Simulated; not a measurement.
# Elastic-constant calculation of ThAs (part 1 of 2)

System: ThAs (Fm-3m, 2 atoms in the cell).
Method: DFT, PBEsol, all-electron LAPW, scalar-relativistic; elastic constants from stresses of strained cells, no spin polarisation.

The structure derives from an entry of the Crystallography Open Database.

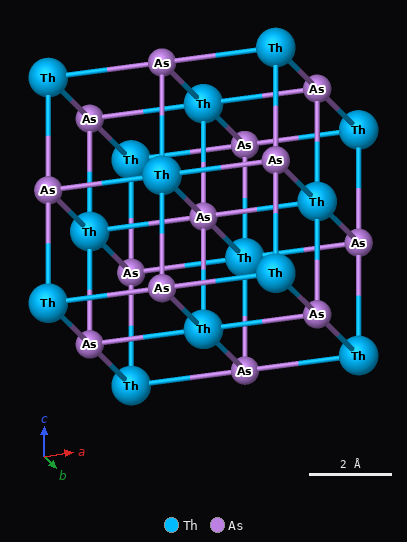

Figure 1. The structure (ball-and-stick view of the cell 4 times as large as that of the calculation, set on its symmetry axes, seen at an oblique angle). Near neighbours in the crystal (not all of them lie inside the picture): Th has 6 As at 2.99 Å; As has 6 Th at 2.99 Å.

## Input file
```yaml
crystal:
  lattice:
    - [0.0, 2.986, 2.986]
    - [2.986, 0.0, 2.986]
    - [2.986, 2.986, 0.0]
  atoms:
    - { symbol: Th, position: [0.0, 0.0, 0.0] }
    - { symbol: As, position: [0.5, 0.5, 0.5] }
kpoints:
  mp_grid: { grid: [14, 14, 14] }
scf:
  occupations: { method: fermi_dirac, width: 0.1 }
hamiltonian:
  xc: pbesol
  pseudopotentials: { kind: all_electron, lapw: { basis_error: 0.0005 } }
elastic:
  mode: relaxed_ion
  stencil: four_point
  amplitude: 0.005
```

Run on 1 thread of Arm Neoverse V2, 24 GiB of memory available, shared host.

Launch command:
```bash
dft run input.yaml --threads 1 --pin off --max-ram 2048MiB --backend cpu --events-out ev --progress --plain --runs-dir out
```

## Log
```
LAPW: plane waves up to 7.682 Å⁻¹, error target 5.0e-4 eV per atom; small_component_spin mean_spin; As in spheres of 1.421 Å, 23 of its electrons in bands, Dirac shells []; Th in spheres of 1.475 Å, 44 of its electrons in bands, Dirac shells [] (how accurate: hamiltonian.pseudopotentials.lapw.basis_error, Limitations)
Engine: dft, aarch64-unknown-linux-gnu
Pseudopotentials: kind: all_electron
Pseudopotential: Th, LAPW, valence charge 44, lapw/all_electron/scalar/gaussian/Th, Koelling and Harmon's equation, gaussian nucleus
Pseudopotential: As, LAPW, valence charge 23, lapw/all_electron/scalar/gaussian/As, Koelling and Harmon's equation, gaussian nucleus
Functional definition: PBEsol
  exchange = pbesol_x
  correlation = pbesol_c
Crystal: 2 atoms, lattice volume = 53.248 Å³
Basis set: ecut = 224.85824219647398 eV, 411 PW (Γ), exchange–correlation at level 2
Bands: 41, of which v1, the nominal top of the filled ones, is band 34 counted from 1 (33 counted from 0)
Symmetry: 48 space group operations
Space group: Fm-3m (ITA 225), of the structure as read, at distance tolerance 3.8e-5 Å
k-points: 104 of 2744
Non-local potential: Th, projectors of the file, none
Non-local potential: As, projectors of the file, none
Initial density: superposition of atomic densities (chi_scale 0.1, normalization cell, long waves kept (reshape's long-wave potential 0.00 eV rms))
Initial wavefunctions: plane waves of lowest kinetic energy (no species holds an atomic orbital)
Functional: x = pbesol(κ = 0.804, μ = 0.12345679012345678), c = pbesol(β = 0.046)
iter 1 solved again at ethr=7.67e-4 eV; its pass at ethr=1.00e-1 eV (dr2=5.14e-1 eV) is discarded
SCF iter   1: F=—  HF=-780609.056516 eV  |F-HF|=—  |Δ(HF+E_count)|=         —  Δρ=2.16e-2  dr2=5.15e-1  ethr=7.67e-4  ⟨swp⟩=2.0  Hψ=26089  notcnv=0
preconditioner: auto → Kerker (q_TF=auto, 2.835 Å⁻¹)  [metal: Δε(μ)=0.026 eV  Ē_g=11.762 eV  σ=0.100 eV  W_gap=0.06  n_scr=14 (ndim 8)  ℏωp=19.7 eV  f_vac=0.000  D(μ)=1.29/eV (n_scr^D=8)]
SCF iter   2: F=—  HF=-780608.984918 eV  |F-HF|=—  |Δ(HF+E_count)|=   7.16e-2  Δρ=1.66e-2  dr2=3.31e-1  ethr=7.67e-4  ⟨swp⟩=2.0  Hψ=12242  notcnv=0
iter 3 solved again at ethr=2.24e-5 eV; its pass at ethr=4.93e-4 eV (dr2=1.50e-2 eV) is discarded
SCF iter   3: F=—  HF=-780608.922188 eV  |F-HF|=—  |Δ(HF+E_count)|=   6.27e-2  Δρ=4.06e-3  dr2=1.50e-2  ethr=2.24e-5  ⟨swp⟩=2.0  Hψ=21073  notcnv=0
SCF iter   4: F=—  HF=-780608.917645 eV  |F-HF|=—  |Δ(HF+E_count)|=   4.54e-3  Δρ=4.71e-3  dr2=2.99e-2  ethr=2.23e-5  ⟨swp⟩=2.6  Hψ=13011  notcnv=0
SCF iter   5: F=—  HF=-780608.913401 eV  |F-HF|=—  |Δ(HF+E_count)|=         —  Δρ=1.80e-3  dr2=4.40e-3  ethr=2.23e-5  ⟨swp⟩=2.0  Hψ=12208  notcnv=0
the basis was enlarged: its passes take 200.6 KiB over the memory plan, 1 of 1 planned eigensolver slots
SCF iter   6: F=—  HF=-780608.912067 eV  |F-HF|=—  |Δ(HF+E_count)|=   1.33e-3  Δρ=5.81e-4  dr2=3.14e-4  ethr=6.57e-6  ⟨swp⟩=2.0  Hψ=12929  notcnv=0
SCF iter   7: F=—  HF=-780608.912052 eV  |F-HF|=—  |Δ(HF+E_count)|=   1.46e-5  Δρ=2.24e-4  dr2=3.48e-5  ethr=4.68e-7  ⟨swp⟩=2.0  Hψ=12940  notcnv=0
SCF iter   8: F=—  HF=-780608.912049 eV  |F-HF|=—  |Δ(HF+E_count)|=   2.85e-6  Δρ=5.98e-5  dr2=2.91e-6  ethr=5.20e-8  ⟨swp⟩=2.0  Hψ=12938  notcnv=0
SCF iter   9: F=—  HF=-780608.912048 eV  |F-HF|=—  |Δ(HF+E_count)|=   9.18e-7  Δρ=1.17e-5  dr2=7.88e-8  ethr=4.34e-9  ⟨swp⟩=2.0  Hψ=12938  notcnv=0
SCF iter  10: F=—  HF=-780608.912048 eV  |F-HF|=—  |Δ(HF+E_count)|=   1.62e-8  Δρ=3.53e-6  dr2=1.40e-8  ethr=1.18e-10  ⟨swp⟩=2.8  Hψ=13056  notcnv=0
SCF iter  11: F=—  HF=-780608.912048 eV  |F-HF|=—  |Δ(HF+E_count)|=   1.63e-9  Δρ=1.45e-6  dr2=1.62e-9  ethr=2.09e-11  ⟨swp⟩=2.0  Hψ=12938  notcnv=0
SCF iter  12: F=—  HF=-780608.912048 eV  |F-HF|=—  |Δ(HF+E_count)|=  2.33e-10  Δρ=4.80e-7  dr2=1.13e-10  ethr=8.54e-12 (applied; sched 2.42e-12)  ⟨swp⟩=2.0  Hψ=12938  notcnv=0
SCF iter  13: F=—  HF=-780608.912048 eV  |F-HF|=—  |Δ(HF+E_count)|=  5.82e-10  Δρ=8.94e-8  dr2=4.85e-12  ethr=8.54e-12 (applied; sched 1.00e-12)  ⟨swp⟩=2.0  Hψ=12938  notcnv=0
SCF iter  14: F=—  HF=-780608.912048 eV  |F-HF|=—  |Δ(HF+E_count)|=    0.00e0  Δρ=3.58e-8  dr2=4.78e-13  ethr=8.54e-12 (applied; sched 1.00e-12)  ⟨swp⟩=2.0  Hψ=12938  notcnv=0
SCF iter  15: F=-780608.912048 eV  HF=-780608.912048 eV  |F-HF|=9.31e-10  |Δ(HF+E_count)|=  1.16e-10  Δρ=1.39e-8  dr2=5.05e-14  ethr=8.54e-12 (applied; sched 1.00e-12)  ⟨swp⟩=2.0  Hψ=12938  notcnv=0
SCF 1 converged in 15 iterations: F = -780608.912048 eV  dr2 = 5.05e-14
Crystal: 2 atoms, lattice volume = 52.715 Å³
Basis set: ecut = 226.36990133759178 eV, 411 PW (Γ), exchange–correlation at level 2
Symmetry: 16 space group operations
k-points: 244 of 2744
Initial density: handed on by an earlier stage of this run
Initial wavefunctions: plane waves of lowest kinetic energy (no species holds an atomic orbital; no wavefunctions were taken with the density)
iter 1 solved again at ethr=1.83e-6 eV; its pass at ethr=1.00e-1 eV (dr2=1.23e-3 eV) is discarded
SCF iter   1: F=—  HF=-780608.912615 eV  |F-HF|=—  |Δ(HF+E_count)|=         —  Δρ=1.14e-3  dr2=1.23e-3  ethr=1.83e-6  ⟨swp⟩=3.9  Hψ=69826  notcnv=0
preconditioner: auto → Kerker (q_TF=auto, 2.840 Å⁻¹)  [metal: Δε(μ)=0.014 eV  Ē_g=11.717 eV  σ=0.100 eV  W_gap=0.04  n_scr=14 (ndim 8)  ℏωp=19.8 eV  f_vac=0.006  D(μ)=1.28/eV (n_scr^D=8)]
SCF iter   2: F=—  HF=-780608.912304 eV  |F-HF|=—  |Δ(HF+E_count)|=   3.11e-4  Δρ=7.62e-4  dr2=5.68e-4  ethr=1.83e-6  ⟨swp⟩=2.0  Hψ=30336  notcnv=0
SCF iter   3: F=—  HF=-780608.912112 eV  |F-HF|=—  |Δ(HF+E_count)|=   1.93e-4  Δρ=2.56e-4  dr2=7.10e-5  ethr=8.48e-7  ⟨swp⟩=2.7  Hψ=30692  notcnv=0
iter 4 solved again at ethr=7.65e-9 eV; its pass at ethr=1.06e-7 eV (dr2=5.13e-6 eV) is discarded
SCF iter   4: F=—  HF=-780608.912096 eV  |F-HF|=—  |Δ(HF+E_count)|=   1.52e-5  Δρ=7.61e-5  dr2=5.11e-6  ethr=7.65e-9  ⟨swp⟩=2.0  Hψ=51025  notcnv=0
SCF iter   5: F=—  HF=-780608.912089 eV  |F-HF|=—  |Δ(HF+E_count)|=   7.62e-6  Δρ=3.02e-5  dr2=6.41e-7  ethr=7.62e-9  ⟨swp⟩=3.0  Hψ=31258  notcnv=0
SCF iter   6: F=—  HF=-780608.912089 eV  |F-HF|=—  |Δ(HF+E_count)|=   4.26e-8  Δρ=1.65e-5  dr2=2.21e-7  ethr=9.57e-10  ⟨swp⟩=2.0  Hψ=30336  notcnv=0
SCF iter   7: F=—  HF=-780608.912089 eV  |F-HF|=—  |Δ(HF+E_count)|=   2.06e-8  Δρ=5.00e-6  dr2=2.15e-8  ethr=3.30e-10  ⟨swp⟩=2.0  Hψ=30337  notcnv=0
SCF iter   8: F=—  HF=-780608.912089 eV  |F-HF|=—  |Δ(HF+E_count)|=   7.68e-9  Δρ=2.41e-6  dr2=4.01e-9  ethr=3.21e-11  ⟨swp⟩=2.0  Hψ=30336  notcnv=0
SCF iter   9: F=—  HF=-780608.912089 eV  |F-HF|=—  |Δ(HF+E_count)|=    0.00e0  Δρ=9.14e-7  dr2=6.28e-10  ethr=8.54e-12 (applied; sched 5.99e-12)  ⟨swp⟩=2.0  Hψ=30336  notcnv=0
SCF iter  10: F=—  HF=-780608.912089 eV  |F-HF|=—  |Δ(HF+E_count)|=   1.16e-9  Δρ=2.90e-7  dr2=5.95e-11  ethr=8.54e-12 (applied; sched 1.00e-12)  ⟨swp⟩=2.0  Hψ=30336  notcnv=0
SCF iter  11: F=—  HF=-780608.912089 eV  |F-HF|=—  |Δ(HF+E_count)|=  3.49e-10  Δρ=1.31e-7  dr2=7.45e-12  ethr=8.54e-12 (applied; sched 1.00e-12)  ⟨swp⟩=2.0  Hψ=30336  notcnv=0
SCF iter  12: F=—  HF=-780608.912089 eV  |F-HF|=—  |Δ(HF+E_count)|=  6.98e-10  Δρ=2.74e-8  dr2=3.38e-13  ethr=8.54e-12 (applied; sched 1.00e-12)  ⟨swp⟩=2.0  Hψ=30336  notcnv=0
SCF iter  13: F=-780608.912089 eV  HF=-780608.912089 eV  |F-HF|=1.16e-10  |Δ(HF+E_count)|=   1.16e-9  Δρ=1.09e-8  dr2=3.48e-14  ethr=8.54e-12 (applied; sched 1.00e-12)  ⟨swp⟩=2.0  Hψ=30336  notcnv=0
SCF 2 converged in 13 iterations: F = -780608.912089 eV  dr2 = 3.48e-14
Crystal: 2 atoms, lattice volume = 52.981 Å³
Basis set: ecut = 225.61090664565782 eV, 411 PW (Γ), exchange–correlation at level 2
iter 1 solved again at ethr=4.60e-7 eV; its pass at ethr=1.00e-1 eV (dr2=3.08e-4 eV) is discarded
SCF iter   1: F=—  HF=-780608.913328 eV  |F-HF|=—  |Δ(HF+E_count)|=         —  Δρ=5.64e-4  dr2=3.05e-4  ethr=4.60e-7  ⟨swp⟩=4.2  Hψ=72993  notcnv=0
preconditioner: auto → Kerker (q_TF=auto, 2.837 Å⁻¹)  [metal: Δε(μ)=0.004 eV  Ē_g=11.706 eV  σ=0.100 eV  W_gap=0.01  n_scr=14 (ndim 8)  ℏωp=19.8 eV  f_vac=0.006  D(μ)=1.29/eV (n_scr^D=8)]
SCF iter   2: F=—  HF=-780608.913251 eV  |F-HF|=—  |Δ(HF+E_count)|=   7.70e-5  Δρ=3.78e-4  dr2=1.41e-4  ethr=4.55e-7  ⟨swp⟩=2.0  Hψ=30338  notcnv=0
SCF iter   3: F=—  HF=-780608.913203 eV  |F-HF|=—  |Δ(HF+E_count)|=   4.79e-5  Δρ=1.27e-4  dr2=1.77e-5  ethr=2.11e-7  ⟨swp⟩=2.7  Hψ=30697  notcnv=0
iter 4 solved again at ethr=1.93e-9 eV; its pass at ethr=2.64e-8 eV (dr2=1.29e-6 eV) is discarded
SCF iter   4: F=—  HF=-780608.913199 eV  |F-HF|=—  |Δ(HF+E_count)|=   3.71e-6  Δρ=3.80e-5  dr2=1.29e-6  ethr=1.93e-9  ⟨swp⟩=2.0  Hψ=51024  notcnv=0
SCF iter   5: F=—  HF=-780608.913198 eV  |F-HF|=—  |Δ(HF+E_count)|=   1.94e-6  Δρ=1.49e-5  dr2=1.58e-7  ethr=1.92e-9  ⟨swp⟩=3.0  Hψ=31261  notcnv=0
SCF iter   6: F=—  HF=-780608.913198 eV  |F-HF|=—  |Δ(HF+E_count)|=   1.26e-8  Δρ=8.04e-6  dr2=5.29e-8  ethr=2.35e-10  ⟨swp⟩=2.0  Hψ=30338  notcnv=0
SCF iter   7: F=—  HF=-780608.913198 eV  |F-HF|=—  |Δ(HF+E_count)|=   1.86e-9  Δρ=2.32e-6  dr2=4.57e-9  ethr=7.89e-11  ⟨swp⟩=2.0  Hψ=30339  notcnv=0
SCF iter   8: F=—  HF=-780608.913198 eV  |F-HF|=—  |Δ(HF+E_count)|=   2.56e-9  Δρ=1.19e-6  dr2=9.83e-10  ethr=8.54e-12 (applied; sched 6.82e-12)  ⟨swp⟩=2.0  Hψ=30338  notcnv=0
SCF iter   9: F=—  HF=-780608.913198 eV  |F-HF|=—  |Δ(HF+E_count)|=  3.49e-10  Δρ=4.36e-7  dr2=1.46e-10  ethr=8.54e-12 (applied; sched 1.47e-12)  ⟨swp⟩=2.0  Hψ=30337  notcnv=0
SCF iter  10: F=—  HF=-780608.913198 eV  |F-HF|=—  |Δ(HF+E_count)|=   1.05e-9  Δρ=1.40e-7  dr2=1.39e-11  ethr=8.54e-12 (applied; sched 1.00e-12)  ⟨swp⟩=2.0  Hψ=30337  notcnv=0
SCF iter  11: F=—  HF=-780608.913198 eV  |F-HF|=—  |Δ(HF+E_count)|=   1.51e-9  Δρ=6.63e-8  dr2=1.90e-12  ethr=8.54e-12 (applied; sched 1.00e-12)  ⟨swp⟩=2.0  Hψ=30337  notcnv=0
SCF iter  12: F=-780608.913198 eV  HF=-780608.913198 eV  |F-HF|=2.33e-10  |Δ(HF+E_count)|=   1.05e-9  Δρ=1.59e-8  dr2=9.02e-14  ethr=8.54e-12 (applied; sched 1.00e-12)  ⟨swp⟩=2.0  Hψ=30337  notcnv=0
SCF 3 converged in 12 iterations: F = -780608.913198 eV  dr2 = 9.02e-14
Crystal: 2 atoms, lattice volume = 53.514 Å³
Basis set: ecut = 224.11182393681077 eV, 411 PW (Γ), exchange–correlation at level 2
iter 1 solved again at ethr=4.51e-7 eV; its pass at ethr=1.00e-1 eV (dr2=3.02e-4 eV) is discarded
SCF iter   1: F=—  HF=-780608.908907 eV  |F-HF|=—  |Δ(HF+E_count)|=         —  Δρ=5.54e-4  dr2=3.01e-4  ethr=4.51e-7  ⟨swp⟩=4.2  Hψ=73017  notcnv=0
preconditioner: auto → Kerker (q_TF=auto, 2.832 Å⁻¹)  [metal: Δε(μ)=0.003 eV  Ē_g=11.681 eV  σ=0.100 eV  W_gap=0.01  n_scr=14 (ndim 8)  ℏωp=19.7 eV  f_vac=0.008  D(μ)=1.30/eV (n_scr^D=10)]
SCF iter   2: F=—  HF=-780608.908831 eV  |F-HF|=—  |Δ(HF+E_count)|=   7.57e-5  Δρ=3.72e-4  dr2=1.40e-4  ethr=4.49e-7  ⟨swp⟩=2.0  Hψ=30343  notcnv=0
SCF iter   3: F=—  HF=-780608.908784 eV  |F-HF|=—  |Δ(HF+E_count)|=   4.71e-5  Δρ=1.26e-4  dr2=1.78e-5  ethr=2.09e-7  ⟨swp⟩=2.7  Hψ=30722  notcnv=0
iter 4 solved again at ethr=1.98e-9 eV; its pass at ethr=2.66e-8 eV (dr2=1.33e-6 eV) is discarded
SCF iter   4: F=—  HF=-780608.908780 eV  |F-HF|=—  |Δ(HF+E_count)|=   3.76e-6  Δρ=3.82e-5  dr2=1.32e-6  ethr=1.98e-9  ⟨swp⟩=2.0  Hψ=51040  notcnv=0
SCF iter   5: F=—  HF=-780608.908778 eV  |F-HF|=—  |Δ(HF+E_count)|=   1.98e-6  Δρ=1.46e-5  dr2=1.49e-7  ethr=1.98e-9  ⟨swp⟩=3.0  Hψ=31298  notcnv=0
SCF iter   6: F=—  HF=-780608.908778 eV  |F-HF|=—  |Δ(HF+E_count)|=   7.10e-9  Δρ=7.78e-6  dr2=4.95e-8  ethr=2.22e-10  ⟨swp⟩=2.0  Hψ=30344  notcnv=0
SCF iter   7: F=—  HF=-780608.908778 eV  |F-HF|=—  |Δ(HF+E_count)|=  8.15e-10  Δρ=2.12e-6  dr2=3.85e-9  ethr=7.39e-11  ⟨swp⟩=2.0  Hψ=30347  notcnv=0
SCF iter   8: F=—  HF=-780608.908778 eV  |F-HF|=—  |Δ(HF+E_count)|=   5.01e-9  Δρ=1.16e-6  dr2=9.79e-10  ethr=8.55e-12 (applied; sched 5.74e-12)  ⟨swp⟩=2.0  Hψ=30344  notcnv=0
SCF iter   9: F=—  HF=-780608.908778 eV  |F-HF|=—  |Δ(HF+E_count)|=  5.82e-10  Δρ=4.57e-7  dr2=1.60e-10  ethr=8.55e-12 (applied; sched 1.46e-12)  ⟨swp⟩=2.0  Hψ=30344  notcnv=0
SCF iter  10: F=—  HF=-780608.908778 eV  |F-HF|=—  |Δ(HF+E_count)|=  2.33e-10  Δρ=1.51e-7  dr2=1.72e-11  ethr=8.55e-12 (applied; sched 1.00e-12)  ⟨swp⟩=2.0  Hψ=30344  notcnv=0
SCF iter  11: F=—  HF=-780608.908778 eV  |F-HF|=—  |Δ(HF+E_count)|=  9.31e-10  Δρ=6.72e-8  dr2=2.08e-12  ethr=8.55e-12 (applied; sched 1.00e-12)  ⟨swp⟩=2.0  Hψ=30344  notcnv=0
SCF iter  12: F=-780608.908778 eV  HF=-780608.908778 eV  |F-HF|=4.66e-10  |Δ(HF+E_count)|=   1.16e-9  Δρ=1.62e-8  dr2=9.39e-14  ethr=8.55e-12 (applied; sched 1.00e-12)  ⟨swp⟩=2.0  Hψ=30344  notcnv=0
SCF 4 converged in 12 iterations: F = -780608.908778 eV  dr2 = 9.39e-14
Crystal: 2 atoms, lattice volume = 53.780 Å³
Basis set: ecut = 223.3715693404222 eV, 411 PW (Γ), exchange–correlation at level 2
iter 1 solved again at ethr=1.78e-6 eV; its pass at ethr=1.00e-1 eV (dr2=1.19e-3 eV) is discarded
SCF iter   1: F=—  HF=-780608.904029 eV  |F-HF|=—  |Δ(HF+E_count)|=         —  Δρ=1.10e-3  dr2=1.20e-3  ethr=1.78e-6  ⟨swp⟩=3.9  Hψ=69816  notcnv=0
preconditioner: auto → LDOS  [metal: Δε(μ)=0.014 eV  Ē_g=11.667 eV  σ=0.100 eV  W_gap=0.03  n_scr=14 (ndim 8)  ℏωp=19.6 eV  f_vac=0.010  D(μ)=1.30/eV (n_scr^D=10)  β→1.0]
iter 2 solved again at ethr=1.53e-7 eV; its pass at ethr=1.78e-6 eV (dr2=1.02e-4 eV) is discarded
SCF iter   2: F=—  HF=-780608.903577 eV  |F-HF|=—  |Δ(HF+E_count)|=   4.53e-4  Δρ=4.41e-4  dr2=1.02e-4  ethr=1.53e-7  ⟨swp⟩=2.0  Hψ=51989  notcnv=0
preconditioner: auto → Kerker (q_TF=auto, 2.830 Å⁻¹)  [metal: Δε(μ)=0.005 eV  Ē_g=11.662 eV  σ=0.100 eV  W_gap=0.01  n_scr=14 (ndim 8)  ℏωp=19.6 eV  f_vac=0.009  D(μ)=1.30/eV (n_scr^D=10)  β→0.5]
SCF iter   3: F=—  HF=-780608.903519 eV  |F-HF|=—  |Δ(HF+E_count)|=   5.72e-5  Δρ=1.37e-4  dr2=1.37e-5  ethr=1.53e-7  ⟨swp⟩=3.0  Hψ=31405  notcnv=0
SCF iter   4: F=—  HF=-780608.903519 eV  |F-HF|=—  |Δ(HF+E_count)|=   4.09e-7  Δρ=6.21e-5  dr2=2.74e-6  ethr=2.04e-8  ⟨swp⟩=2.0  Hψ=30343  notcnv=0
SCF iter   5: F=—  HF=-780608.903519 eV  |F-HF|=—  |Δ(HF+E_count)|=   2.85e-7  Δρ=3.09e-5  dr2=8.31e-7  ethr=4.08e-9  ⟨swp⟩=2.0  Hψ=30343  notcnv=0
SCF iter   6: F=—  HF=-780608.903518 eV  |F-HF|=—  |Δ(HF+E_count)|=   1.67e-7  Δρ=1.13e-5  dr2=9.08e-8  ethr=1.24e-9  ⟨swp⟩=2.0  Hψ=30343  notcnv=0
SCF iter   7: F=—  HF=-780608.903518 eV  |F-HF|=—  |Δ(HF+E_count)|=   1.93e-8  Δρ=5.14e-6  dr2=2.85e-8  ethr=1.36e-10  ⟨swp⟩=2.1  Hψ=30364  notcnv=0
SCF iter   8: F=—  HF=-780608.903518 eV  |F-HF|=—  |Δ(HF+E_count)|=   1.99e-8  Δρ=2.70e-6  dr2=5.59e-9  ethr=4.26e-11  ⟨swp⟩=2.2  Hψ=30392  notcnv=0
SCF iter   9: F=—  HF=-780608.903518 eV  |F-HF|=—  |Δ(HF+E_count)|=  6.98e-10  Δρ=6.61e-7  dr2=2.67e-10  ethr=8.55e-12 (applied; sched 8.34e-12)  ⟨swp⟩=2.0  Hψ=30351  notcnv=0
SCF iter  10: F=—  HF=-780608.903518 eV  |F-HF|=—  |Δ(HF+E_count)|=  8.15e-10  Δρ=2.21e-7  dr2=2.56e-11  ethr=8.55e-12 (applied; sched 1.00e-12)  ⟨swp⟩=2.0  Hψ=30343  notcnv=0
SCF iter  11: F=—  HF=-780608.903518 eV  |F-HF|=—  |Δ(HF+E_count)|=  6.98e-10  Δρ=6.60e-8  dr2=2.01e-12  ethr=8.55e-12 (applied; sched 1.00e-12)  ⟨swp⟩=2.0  Hψ=30343  notcnv=0
SCF iter  12: F=—  HF=-780608.903518 eV  |F-HF|=—  |Δ(HF+E_count)|=    0.00e0  Δρ=1.98e-8  dr2=1.48e-13  ethr=8.55e-12 (applied; sched 1.00e-12)  ⟨swp⟩=2.0  Hψ=30343  notcnv=0
SCF iter  13: F=-780608.903518 eV  HF=-780608.903518 eV  |F-HF|=8.15e-10  |Δ(HF+E_count)|=  1.16e-10  Δρ=6.41e-9  dr2=2.51e-14  ethr=8.55e-12 (applied; sched 1.00e-12)  ⟨swp⟩=2.0  Hψ=30343  notcnv=0
SCF 5 converged in 13 iterations: F = -780608.903518 eV  dr2 = 2.51e-14
Crystal: 2 atoms, lattice volume = 53.246 Å³
Basis set: ecut = 224.86198991192146 eV, 411 PW (Γ), exchange–correlation at level 2
Symmetry: 8 space group operations
k-points: 428 of 2744
iter 1 solved again at ethr=2.38e-8 eV; its pass at ethr=1.00e-1 eV (dr2=1.60e-5 eV) is discarded
```

Run time: the PBEsol elastic-constant run behind this (2 atoms in its input) took 22 min of wall time on one thread of Arm Neoverse V2. The machine was shared with other jobs. The program was a development build.
